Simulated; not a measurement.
Single-point calculation, with input and output: Ru

The run: single-point calculation of Ru (6 atoms in the cell). Method and program: DFT, PBE, plane waves, PAW, no spin polarisation.

The structure derives from a Materials Project entry. Figures and captions count atoms from 1; the log counts them from 0 in places.

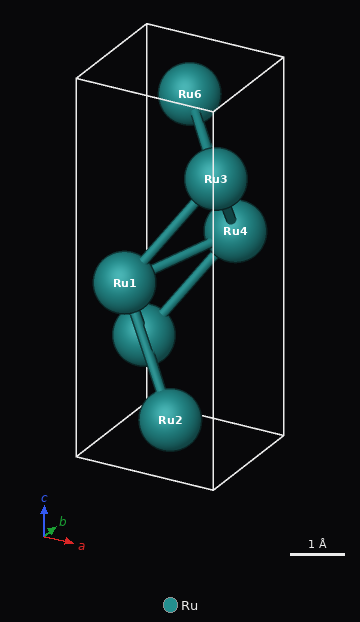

*The input geometry (ball-and-stick view of the reduced cell, seen slightly off an axis; atoms are numbered from 1 in the order of the input).*

Near neighbours in the crystal (not all of them lie inside the picture): Ru has 12 Ru at 2.63 to 2.81 Å.

## Input file
```yaml
crystal:
  lattice:
    - [4.2142065354, 0.0, 0.0]
    - [0.0, 8.4284128716, -0.001832032]
    - [0.0, 1.4042274264, 2.3447954556]
  atoms:
    - { symbol: Ru, position: [0.25, 0.443725867, 0.3368414081] }
    - { symbol: Ru, position: [0.25, 0.1103925337, 0.3368414081] }
    - { symbol: Ru, position: [0.25, 0.7770592003, 0.3368414081] }
    - { symbol: Ru, position: [0.75, 0.556274133, 0.6631585919] }
    - { symbol: Ru, position: [0.75, 0.2229407997, 0.6631585919] }
    - { symbol: Ru, position: [0.75, 0.8896074663, 0.6631585919] }
basis:
  ecutrho_ratio: 9
kpoints:
  mp_grid: { grid: [3, 1, 5] }
hamiltonian:
  xc: pbe
scf:
  occupations: { method: gaussian, width: 0.1 }
output:
  forces: true
  eigenvalues: true
  stress: true
accuracy: medium
```

Hardware: 8 threads of Intel Xeon @ 2.50GHz (Skylake/Cascade Lake), 192 GiB of memory available, shared host.

Launched with:
```bash
dft run input.yaml --threads 8 --pin off --max-ram 20480MiB --backend cpu --events-out ev --progress --plain --runs-dir out
```

## What the program printed
```
Engine: dft, x86_64-unknown-linux-gnu
Pseudopotentials: kind: paw
Pseudopotential: Ru, paw, valence charge 16, recommended cutoff 420 eV (normal), Ru.paw
Functional definition: PBE
  parameter kappa = 0.804
  parameter beta = 0.06672455060314922
  exchange = pbe_x(kappa = kappa, mu = beta*pi^2/3)
  correlation = pbe_c(beta = beta)
Crystal: 6 atoms, lattice volume = 83.296 Å³
Basis set: ecut = 420 eV, 1651 PW (Γ), exchange–correlation on 90×180×60 points (8 copies of the dense FFT grid, shifted against one another)
Bands: 58, of which v1, the nominal top of the filled ones, is band 48 counted from 1 (47 counted from 0)
Symmetry: 12 space group operations
Space group: P21/m (ITA 11), of the structure as read, at distance tolerance 4.4e-5 Å
k-points: 6 of 15
Non-local potential: Ru, projectors of the file, l = 0: 3, l = 1: 2, l = 2: 2, l = 3: 1
PAW form: soft (Blöchl's): semilocal exchange-correlation on the pseudo side does not see the compensation charge
PAW one-centre angular grid: Ru, 590 points (default); XC on 64 Gauss nodes
Initial density: superposition of atomic densities (neutral atoms: chi_scale 0, normalization atom), corrected by the library's trained network
Initial wavefunctions: pseudopotential atomic-orbital guess
Functional: x = pbe(κ = 0.804, μ = 0.2195149727645171), c = pbe(β = 0.06672455060314922)
SCF iter   1: F=—  HF=-35271.216948 eV  |F-HF|=—  |Δ(HF+E_count)|=         —  Δρ=1.33e-2  dr2=3.50e-2  ethr=1.77e-3  ⟨swp⟩=5.0  Hψ=1116  notcnv=0
preconditioner: auto → Resta (q_TF=auto, 2.794 Å⁻¹)  ε∞=35.2  [insulator: Δε(μ)=0.182 eV  Ē_g=4.818 eV  σ=0.100 eV  W_gap=0.72  n_scr=32 (ndim 8)  ℏωp=28.2 eV  f_vac=0.000  D(μ)=3.39/eV (n_scr^D=24)  ε∞_Penn≈35.2]
SCF iter   2: F=—  HF=-35271.219569 eV  |F-HF|=—  |Δ(HF+E_count)|=   2.62e-3  Δρ=7.09e-3  dr2=1.04e-2  ethr=3.65e-5  ⟨swp⟩=2.0  Hψ=560  notcnv=0
SCF iter   3: F=—  HF=-35271.220872 eV  |F-HF|=—  |Δ(HF+E_count)|=   1.30e-3  Δρ=7.03e-4  dr2=1.59e-4  ethr=1.08e-5  ⟨swp⟩=2.3  Hψ=519  notcnv=0
automatic band count: iteration 3 solves 56 bands in place of 58: the levels show a gap, and the empty bands left out lie too high to hold charge; the band table lists the bands solved (type scf.n_extra_bands for more)
SCF iter   4: F=—  HF=-35271.220892 eV  |F-HF|=—  |Δ(HF+E_count)|=   2.00e-5  Δρ=1.15e-4  dr2=5.53e-6  ethr=1.66e-7  ⟨swp⟩=2.5  Hψ=589  notcnv=0
SCF iter   5: F=—  HF=-35271.220882 eV  |F-HF|=—  |Δ(HF+E_count)|=   1.01e-5  Δρ=3.28e-5  dr2=5.61e-7  ethr=5.76e-9  ⟨swp⟩=2.5  Hψ=605  notcnv=0
SCF iter   6: F=-35271.220882 eV  HF=-35271.220882 eV  |F-HF|=4.34e-9  |Δ(HF+E_count)|=   9.40e-8  Δρ=7.95e-6  dr2=2.86e-8  ethr=1.04e-10  ⟨swp⟩=5.2  Hψ=1245  notcnv=0
SCF 1 converged in 6 iterations: F = -35271.220882 eV  dr2 = 2.86e-8
  greatest PAW one-centre occupation: 0.998 electrons in one spin orbital (limit 2), on the Ru atom at site 5 (counted from 0), in its partial waves of l = 0
SCF converged after 6 iterations
Free energy (F): -35271.220882 eV
Harris-Foulkes:  -35271.220882 eV  (|F-HF|=4.34e-9)
Internal energy: -35271.202115 eV  (E = F + TS)
E sigma→0 (E₀):  -35271.211499 eV
Entropy (-TS):   -0.018767 eV (-3.128 meV/atom)
Fermi energy:    22.821441 eV
--- Per-component energies (eV) ---
  E_band       = -372.469050
  E_kinetic    = 3082.116309
  E_local      = -7699.350797  (includes V_loc(G=0)·N_el)
  E_nonlocal   = 2058.109960
  E_hartree    = 2475.074804
  E_xc         = -1142.365145
  E_vxc        = -1434.113826  (∫ρ·V_xc dr)
  E_paw        = -20764.031975  (= ΣΔE_a)
  E_vpaw       = -1329.382745  (= ΣTr[D̂ρ^β])
  E_aug_tail   = 0.000175  (compensation charges beyond the density's cutoff)
  E_ewald      = -13280.755446
  E_smearing   = -0.018767  (= −TS)
  E_closure    = -0.000000  (closes the sum)
  Σ components = -35271.220882   (vs F -35271.220882, Δ=0.00e0)
--- Forces (eV/Å), atoms counted from 1 ---
  atom   1  Ru     0.00000000    -0.01553407     0.47476722
  atom   2  Ru     0.00000000    -0.01553407     0.47476722
  atom   3  Ru    -0.00000000    -0.01553407     0.47476722
  atom   4  Ru     0.00000000     0.01553407    -0.47476722
  atom   5  Ru    -0.00000000     0.01553407    -0.47476722
  atom   6  Ru     0.00000000     0.01553407    -0.47476722
  max |Σ_I F_I| component: 2.22e-16 eV/Å
--- Stress (GPa, compression-positive) ---
        4.825806      -0.000000      -0.000000
        0.000000       6.841758      -2.063083
        0.000000      -2.063082      -9.416366
  P = ⅓ Tr σ = 0.7504 GPa (7.504 kbar)
--- Band table (eV; the first three rows and the last of 6) ---
  k-point 0: bands = ["-50.2035", "-50.0997", "-50.0997", "-49.9907", "-49.9760", "-49.9760", "-20.6675", "-20.3732", "-20.3732", "-20.2879", "-20.2879", "-20.1042", "-20.1042", "-19.9760", "-19.9760", "-19.8540", "-19.8202", "-19.7107", "-19.7107", "-19.7020", "-19.7020", "-19.6590", "-19.6346", "-19.5233", "15.0399", "16.8222", "17.1947", "17.1947", "17.5879", "17.5879", "18.3841", "18.3841", "19.7924", "19.7924", "19.9921", "20.1646", "20.1646", "20.6591", "20.7995", "20.8620", "20.9484", "20.9484", "21.1936", "21.2379", "21.2379", "21.3386", "21.4110", "22.9347", "22.9347", "23.3951", "23.3951", "23.6097", "23.6097", "24.0336", "24.0735", "24.5821"]
  k-point 1: bands = ["-50.1535", "-50.1202", "-50.0393", "-49.9818", "-49.9775", "-49.9769", "-20.5404", "-20.4346", "-20.3757", "-20.2389", "-20.1706", "-20.1510", "-20.0767", "-20.0723", "-20.0506", "-19.9390", "-19.9175", "-19.8681", "-19.8637", "-19.8630", "-19.7379", "-19.6916", "-19.6691", "-19.5927", "16.3433", "17.3108", "17.5970", "17.5977", "17.8840", "17.9387", "18.3076", "18.7830", "18.8922", "19.4569", "19.5687", "19.8463", "19.8557", "20.1737", "20.4763", "20.7446", "20.8101", "20.9089", "21.1545", "21.4544", "21.5209", "21.7666", "21.8456", "22.0334", "22.2423", "22.7220", "23.4791", "23.5244", "24.3877", "24.4633", "24.5674", "24.6633"]
  k-point 2: bands = ["-50.0817", "-50.0582", "-50.0199", "-49.9895", "-49.9751", "-49.9681", "-20.4255", "-20.3782", "-20.3532", "-20.3183", "-20.2604", "-20.2243", "-20.2176", "-20.1903", "-20.1255", "-20.0927", "-20.0667", "-19.9768", "-19.9309", "-19.9309", "-19.7786", "-19.7563", "-19.7485", "-19.7140", "17.0552", "17.2692", "17.4496", "17.6476", "17.7414", "17.8179", "18.0686", "18.2982", "18.4903", "19.3311", "19.6324", "19.9142", "19.9448", "19.9907", "20.5407", "20.6509", "21.1114", "21.1839", "21.2633", "21.6010", "21.8264", "23.3871", "23.4837", "23.6225", "23.7007", "24.0438", "24.2996", "24.6053", "24.6318", "24.8025", "24.8282", "24.9987"]
  k-point 5: bands = ["-50.0551", "-50.0357", "-50.0122", "-50.0018", "-49.9970", "-49.9906", "-20.5475", "-20.5124", "-20.4530", "-20.4190", "-20.4168", "-20.3763", "-20.2137", "-20.0429", "-19.9908", "-19.9753", "-19.9554", "-19.9202", "-19.8352", "-19.8016", "-19.7890", "-19.7512", "-19.7424", "-19.7227", "16.9033", "17.0751", "17.5500", "17.7544", "17.8458", "18.3418", "18.4929", "18.5910", "18.8810", "18.9050", "19.1938", "19.3489", "20.1190", "20.5272", "20.5328", "20.6255", "21.1716", "21.6264", "21.6470", "22.2852", "22.5916", "22.6611", "22.7297", "23.6761", "23.7165", "23.8374", "23.8456", "24.2327", "24.2950", "24.3277", "24.3836", "24.6891"]
```

## Results in brief

| quantity | value |
| --- | --- |
| outcome | converged |
| space group (tolerance 0.01 Å) | Cmcm (63) |
| electrons treated | 96 |
| free energy | −35271.2209 eV |
| Fermi energy | 22.821 eV |
| gap on the k-point mesh | none (metallic) |
| pressure | 0.75 GPa |
| largest force (length of the vector) | 0.475 eV/Å |
| wall time | 0.63 s (CPU time 3 s) |
| peak memory | 0.52 GiB |

## Notes

Settings chosen away from the usual ones: kpoints.mp_grid.grid set to [3, 1, 5] (from [8, 4, 15]); basis.ecutrho_ratio set to 9; accuracy set to medium; basis.ecutwfc removed. These settings are looser than, or depart from, a standard set-up, so the numbers are not reference values for this system.
